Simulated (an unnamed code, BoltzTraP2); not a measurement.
# Band extrema and thermoelectric coefficients of Bi2Te3 (Tellurobismuthite)

How do electrons and holes move in Bi2Te3 (Tellurobismuthite)? Find the band edges, their curvature and the transport coefficients against doping.

Method: DFT PBEsol, scalar-relativistic, plane waves, PAW, in the unnamed code.

**Measured values to reproduce.**

“Metavalently bonded tellurides: the essence of improved thermoelectric performance in elemental Te” (2024, pmc:11014947) reports for Bi2Te3, rhombohedral, by FTIR optical absorption (individual Bi2Te3, 300 K): band gap (indirect optical gap from Tauc plot) 0.14 eV [Tauc-plot optical gap of a polycrystalline sample; carrier density not given …].

Report form: the programs' logs are mostly left out.

**1. Set-up**

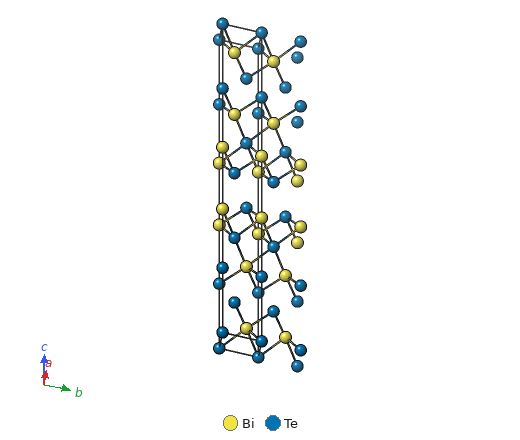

Start, viewed from a free direction; bismuth yellow, tellurium blue. 1×2×1 cells are drawn. This picture shows the conventional cell, with its axes. Bonds to atoms that aren't drawn are left out. Some periodic images of atoms are drawn too.

Structure file:

```cif
data_structure
_symmetry_space_group_name_H-M 'P 1'
_symmetry_Int_Tables_number 1
_cell_length_a 10.4763
_cell_length_b 10.4763
_cell_length_c 10.4763
_cell_angle_alpha 24.166
_cell_angle_beta 24.166
_cell_angle_gamma 24.166
_cell_volume 169.36
loop_
_atom_site_label
_atom_site_type_symbol
_atom_site_fract_x
_atom_site_fract_y
_atom_site_fract_z
_atom_site_occupancy
Bi1 Bi 0.40000 0.40000 0.40000 1
Bi2 Bi 0.60000 0.60000 0.60000 1
Te3 Te 0.00000 0.00000 0.00000 1
Te4 Te 0.20950 0.20950 0.20950 1
Te5 Te 0.79050 0.79050 0.79050 1
```

**2. A first look on a coarse mesh**

A coarse mesh with broad smearing shows cheaply whether there is a gap and how far the cell is from rest. The later settings follow from it.

File input.yaml:

```yaml
crystal:
  lattice:
    - [2.193, 1.266129, 10.165667]
    - [-2.193, 1.266129, 10.165667]
    - [0.0, -2.532258, 10.165667]
  atoms:
    - { symbol: Bi, position: [0.4, 0.4, 0.4] }
    - { symbol: Bi, position: [0.6, 0.6, 0.6] }
    - { symbol: Te, position: [1.0, 0.0, 0.0] }
    - { symbol: Te, position: [0.2095, 0.2095, 0.2095] }
    - { symbol: Te, position: [0.7905, 0.7905, 0.7905] }
kpoints:
  mp_grid: { grid: [6, 6, 6] }
hamiltonian:
  xc: pbesol
scf:
  occupations: { method: gaussian, width: 0.05 }
output:
  forces: true
  stress: true
  eigenvalues: true
```

Command:

```console
dft run input.yaml --threads 4 --pin off --max-ram 16384MiB --backend cpu --events-out ev --progress --plain --runs-dir out
```

Elapsed: 3.6 s, on 4 threads of Arm Neoverse V2, shared host; peak memory 0.6 GiB.

This step gave:

- free energy: -45189.6531 eV
- pressure: -0.6012 GPa
- energy per atom: -9037.9306 eV
- volume per atom: 33.87 Å³
- VBM k: 0, 0, 0
- CBM k: 0, 0, 0
- gap on the ground-state mesh: 0.2390 eV
- direct gap on the ground-state mesh: 0.2390 eV

Force by atom:

```
atom  x (eV/Å)  y (eV/Å)  z (eV/Å)   size
 Bi1     0.000     0.000     0.035  0.035
 Bi2     0.000     0.000    -0.035  0.035
 Te3     0.000     0.000     0.000  0.000
 Te4     0.000     0.000     0.110  0.110
 Te5     0.000     0.000    -0.110  0.110
```

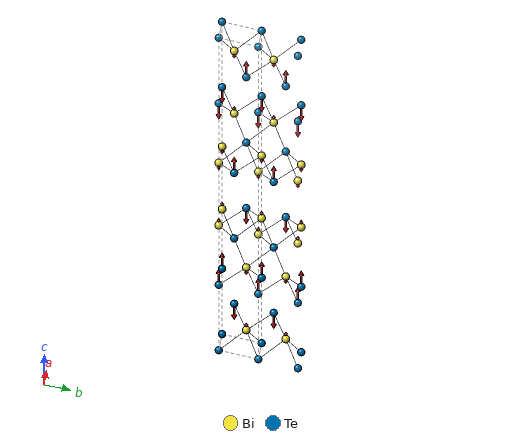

Force as arrows, the longest 0.110 eV/Å. Bonds to atoms that aren't drawn are left out. 1×2×1 conventional cells are drawn. Some periodic images of atoms are drawn too.

The cell starts near rest (-0.6 GPa), and the mesh shows a gap of 0.24 eV.

**3. Run at the given cell**

The cell keeps its given size, so that the results do not carry the functional's error in volume. The ions relax in it.

input.yaml, the sections that differ from step 2:

```yaml
kpoints:
  mp_grid: { grid: [9, 9, 9] }
scf:
  occupations: { method: gaussian, width: 0.01 }
output:
  forces: true
  stress: true
  eigenvalues: true
  populations: true
  write_density: true
  write_potential: true
  elf: true
  volumetric_format: npy
relax:
  adjacent_minimum: "off"
  f_tol: 0.001
  max_steps: 60
# crystal, hamiltonian: as in step 2
```

Elapsed: 50 s, on 4 threads; peak memory 0.85 GiB; 3.3 min of CPU time.

Step by step:

```
step  energy less that of the first step (eV)  largest force component (eV/Å)
   1                                   0.0000                          0.1223
   2                                  -0.0030                          0.0581
   3                                  -0.0034                          0.0026
   4                                  -0.0034                          0.0026
   5                                  -0.0034                          0.0000
```

Forces are held to the 12 operations that the run works with; a distortion that breaks them can't arise in this run.

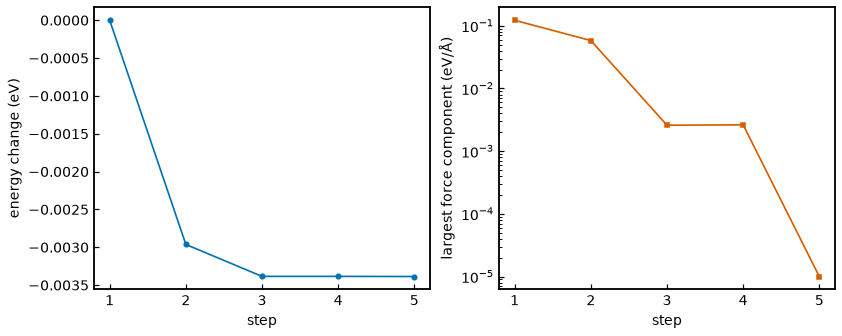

Energy and largest force along the relaxation.

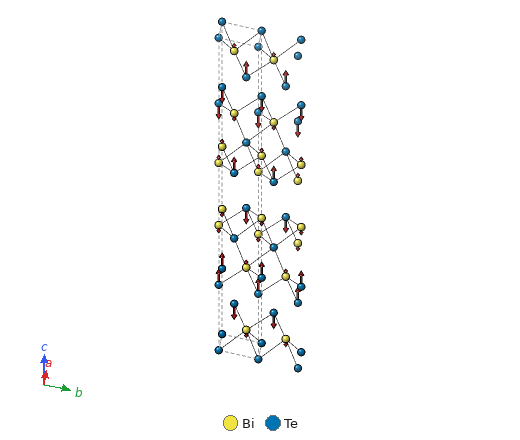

Displacements in the relaxation, exaggerated; the longest in the cell stands for 0.03 Å. Bonds to atoms that aren't drawn are left out. 1×2×1 conventional cells are drawn. Some periodic images of atoms are drawn too.

The atoms that moved most (Å):

```
atom     dx     dy      dz  length
 Te5  0.000  0.000  -0.033   0.033
 Te4  0.000  0.000   0.033   0.033
 Bi1  0.000  0.000  -0.012   0.012
 Bi2  0.000  0.000   0.012   0.012
```

Final coordinates:

```xyz
5
Lattice="2.1930 1.2661 10.1657 -2.1930 1.2661 10.1657 0.0000 -2.5323 10.1657" Properties=species:S:1:pos:R:3 pbc="T T T"
Bi    0.0000    0.0000   12.1868
Bi    0.0000    0.0000   18.3102
Te    2.1930    1.2661   10.1657
Te    0.0000    0.0000    6.4217
Te    0.0000    0.0000   24.0753
```

This step gave:

```
free energy                         : -45189.6571 eV
pressure                            : -0.2650 GPa
energy per atom                     : -9037.9314 eV
gap on the ground-state mesh        : 0.2376 eV
direct gap on the ground-state mesh : 0.2376 eV
```

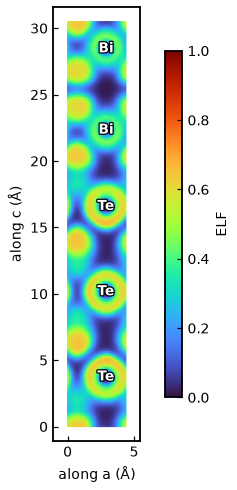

ELF in the ac plane of the conventional cell at fractional y = 0.333, with atoms of Bi and Te within 0.2 Å of it. It is the smooth field of the valence electrons, not physical close to the nuclei.

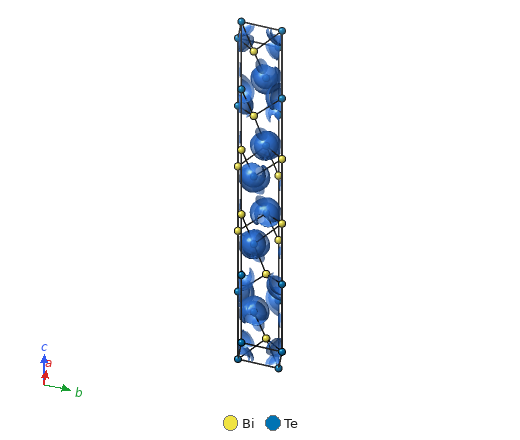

Surface of ELF = 0.59. Bonds to atoms that aren't drawn are left out.

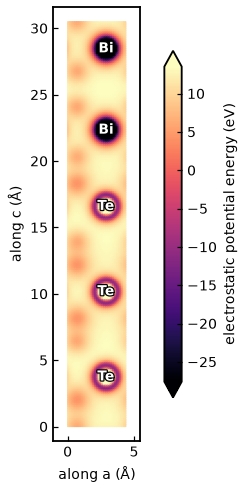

Electrostatic potential energy in the ac plane of the conventional cell at fractional y = 0.333, with atoms of Bi and Te within 0.2 Å of it. With pseudopotentials it is smooth inside the atoms' cores, unlike the true potential.

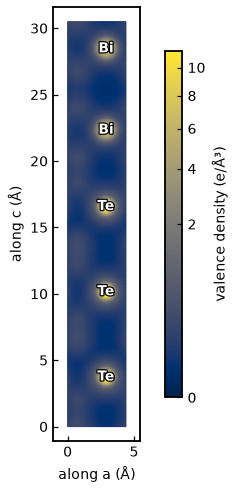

Valence density in the ac plane of the conventional cell at fractional y = 0.333, with atoms of Bi and Te within 0.2 Å of it. It is the smooth field of the valence electrons, not physical close to the nuclei. The colour scale is stretched toward low values.

**4. Band mesh and path**

Transport needs the bands over the whole zone. They are solved at fixed density on 18×18×18 points, with empty bands.

File input.yaml:

```yaml
crystal:
  lattice:
    - [2.1929998785, 1.2661290702, 10.165667]
    - [-2.1929998785, 1.2661290702, 10.165667]
    - [0.0, -2.5322581403, 10.165667]
  atoms:
    - { symbol: Bi, position: [0.3996050161, 0.3996050161, 0.3996050161] }
    - { symbol: Bi, position: [0.6003949839, 0.6003949839, 0.6003949839] }
    - { symbol: Te, position: [1.0, 0.0, 0.0] }
    - { symbol: Te, position: [0.2105675297, 0.2105675297, 0.2105675297] }
    - { symbol: Te, position: [0.7894324703, 0.7894324703, 0.7894324703] }
kpoints:
  mp_grid: { grid: [9, 9, 9] }
  band_path:
    path:
      - [[0.0, 0.0, 0.0], [0.5, 0.5, 0.5], [0.82299161, 0.17700839, 0.5]]
      - [[0.5, -0.17700839, 0.17700839], [0.5, 0.0, 0.0], [0.0, 0.0, 0.0], [0.3385042, -0.3385042, 0.0]]
      - [[0.6614958, 0.0, 0.3385042], [0.5, 0.0, 0.5], [0.0, 0.0, 0.0]]
    npoints: 8
hamiltonian:
  xc: pbesol
scf:
  occupations: { method: gaussian, width: 0.01 }
  n_extra_bands: 11
output:
  eigenvalues: true
  boltztrap: { nscf_kmesh: [18, 18, 18] }
checkpoint:
  read: start.run
  write: ck
  compress: false
  write_wavefunctions: false
  write_every: 100000
```

Run time: 65 s. Hardware: 4 threads; peak memory 2.1 GiB; 4.3 min of CPU time.

Electronic bands along the path, in eV, zero at the Fermi level of the run; v1 is the highest filled band, c1 the lowest empty one:

```
     point     v4     v3     v2     v1    c1    c2    c3    c4
         Γ  -1.80  -0.98  -0.98  -0.12  0.12  0.56  0.56  1.80
         T  -1.54  -1.24  -1.24  -0.54  0.65  1.02  1.02  1.57
        H2  -2.69  -2.01  -1.07  -0.86  1.13  1.40  2.43  3.19
jump to H0  -2.69  -2.01  -1.07  -0.86  1.13  1.40  2.43  3.19
         L  -3.00  -2.46  -1.03  -0.63  0.45  1.02  2.65  2.66
         Γ  -1.80  -0.98  -0.98  -0.12  0.12  0.56  0.56  1.80
        S0  -3.09  -1.72  -1.44  -0.75  1.02  1.94  1.98  3.56
jump to S2  -3.09  -1.72  -1.44  -0.75  1.02  1.94  1.98  3.56
         F  -2.08  -1.94  -1.61  -1.06  0.81  1.34  1.96  2.56
         Γ  -1.80  -0.98  -0.98  -0.12  0.12  0.56  0.56  1.80
```

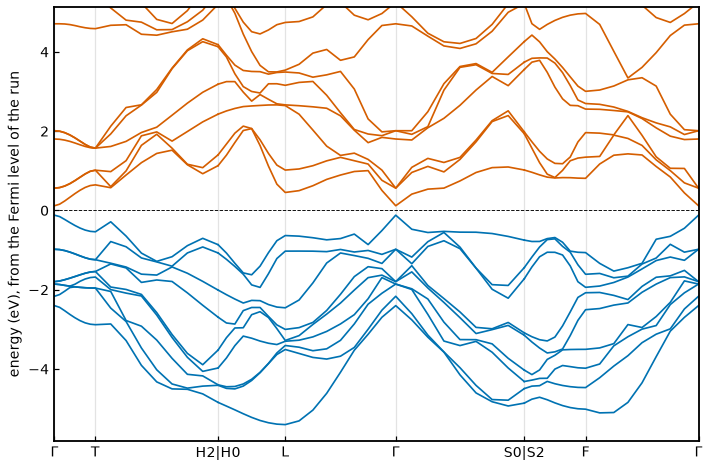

Electronic bands along the path; lines of filled and empty bands in two colours.

The path shows a direct gap of 0.24 eV (valence top at Γ, conduction bottom at Γ).

**5. Search between mesh points**

An extremum need not lie on a mesh point. Small steps around each candidate give slope and curvature, and a Newton step moves towards the true extremum.

input.yaml, the sections that differ from step 4:

```yaml
kpoints:
  mp_grid: { grid: [9, 9, 9] }
output:
  eigenvalues: true
  eigenstates:
    kpoints:
      - [0.333333333, 0.444444444, 0.444444444]
      - [0.349494754, 0.428283024, 0.444444444]
      - [0.342664134, 0.453775245, 0.425782844]
      - [0.408249716, 0.519360827, 0.519360827]
      - [0.351359056, 0.439614467, 0.4312487]
      - [0.338163311, 0.426418722, 0.457640189]
      - [0.397735065, 0.485990477, 0.497418327]
      - [0.291787301, 0.380042712, 0.391470562]
      [... 30 more points cut here ...]
# crystal, hamiltonian, scf, checkpoint: as in step 4
```

Elapsed: 13 s, on 4 threads; peak memory 0.81 GiB.

**6. Locating the extrema**

input.yaml, the sections that differ from step 5:

```yaml
output:
  eigenvalues: true
  eigenstates:
    kpoints:
      - [0.300736512, 0.402355128, 0.402355128]
      - [0.306123653, 0.396967987, 0.402355128]
      - [0.303846779, 0.405465394, 0.396134594]
      - [0.32570864, 0.427327255, 0.427327255]
      - [0.306745087, 0.400745135, 0.397956546]
      - [0.302346505, 0.396346554, 0.406753709]
      - [0.322203756, 0.416203805, 0.420013088]
      - [0.286887835, 0.380887884, 0.384697167]
      [... 30 more points cut here ...]
# crystal, kpoints, hamiltonian, scf, checkpoint: as in step 5
```

Wall time 13 s (4 threads); peak memory 0.81 GiB.

**7. Curvature at the band edges**

The curvature is taken from levels at small steps around each extremum, in 13 directions and at two step lengths.

input.yaml, the sections that differ from step 6:

```yaml
output:
  eigenvalues: true
  eigenstates:
    kpoints:
      - [0.0, 0.0, 0.0]
      - [0.002792214, -0.002792214, 0.0]
      - [0.001612086, 0.001612086, -0.003224171]
      - [0.012943329, 0.012943329, 0.012943329]
      - [0.00311431, -0.000834477, -0.002279833]
      - [0.000834477, -0.00311431, 0.002279833]
      - [0.011126709, 0.007177922, 0.009152316]
      - [-0.007177922, -0.011126709, -0.009152316]
      [... 257 more points cut here ...]
# crystal, kpoints, hamiltonian, scf, checkpoint: as in step 6
```

Elapsed: 35 s, on 4 threads; peak memory 1.2 GiB; 2.3 min of CPU time.

Numbers from this step:

* gap: 0.2376 eV
* least direct gap at the extrema: 0.2376 eV

Principal masses from central differences at 0.008 and 0.03 1/Å; none where several bands meet, where no mass tensor could be fitted or where the gap at the point is too small for a parabola. Band extrema:

```
      band           point      k1      k2      k3  valleys in the zone  degeneracy  E - E_VBM (eV)  direct gap there (eV)  m1 (m_e)  m2 (m_e)  m3 (m_e)  DOS mass of one valley (m_e)  conductivity mass (m_e)  non-parabolicity (1/eV)
conduction               Γ       0       0       0                    1           1          0.2376                 0.2376    0.0696    0.0696     0.129                        0.0855                   0.0822                      3.4
conduction   (0.3,0.4,0.4)  0.2983  0.3995  0.3995                    6           1          0.4754                 0.6119    0.0639    0.0909     0.298                          0.12                      0.1                      3.5
conduction               L       0       0    -0.5                    3           1          0.5731                  1.087    0.0646     0.107      1.91                         0.236                    0.118                      1.4
   valence               Γ       0       0       0                    1           1               0                 0.2376    0.0618    0.0618     0.138                        0.0808                   0.0758                      3.4
   valence  (0.32,0.4,0.4)  0.3162  0.3974  0.3974                    6           1         -0.1032                 0.6083    0.0946     0.116      0.24                         0.138                    0.129                      2.2
```

Cartesian directions of the cell. Directional masses, by row:

```
      band           point  branch from the edge  offset from the edge (eV)  m along 100 (m_e)  m along 010 (m_e)  m along 001 (m_e)  m along 110 (m_e)  m along 101 (m_e)  m along 011 (m_e)  m along 111 (m_e)
conduction               Γ                     1                          0             0.0695             0.0694              0.128             0.0695             0.0906              0.091              0.082
conduction   (0.3,0.4,0.4)                     1                          0             0.0989             0.0724              0.164              0.114             0.0888             0.0853              0.089
conduction               L                     1                          0             0.0645               1.44              0.109              0.123             0.0813              0.272              0.131
   valence               Γ                     1                          0             0.0617             0.0617              0.137             0.0617             0.0856             0.0859             0.0756
   valence  (0.32,0.4,0.4)                     1                          0              0.113                0.1              0.224              0.118              0.131              0.129              0.123
```

The refined gap is 0.238 eV, within a few meV of the value on the ground-state mesh. Spin–orbit coupling is left out, and with these heavy atoms it can move the edges and change the masses.

[end of part 1 of 3]

[Launcher and loader lines and one remark on files are left out of these logs.]

[Logs are printed without paths, hosts, clocks, repeated set-up lines and the standing remarks that a program may print on its own settings, such as how far it seeks lower states.]

[Hosts, paths, dates, database ids (printed as entryN), source tags and the programs' standing remarks are cut or masked in the printed files.]
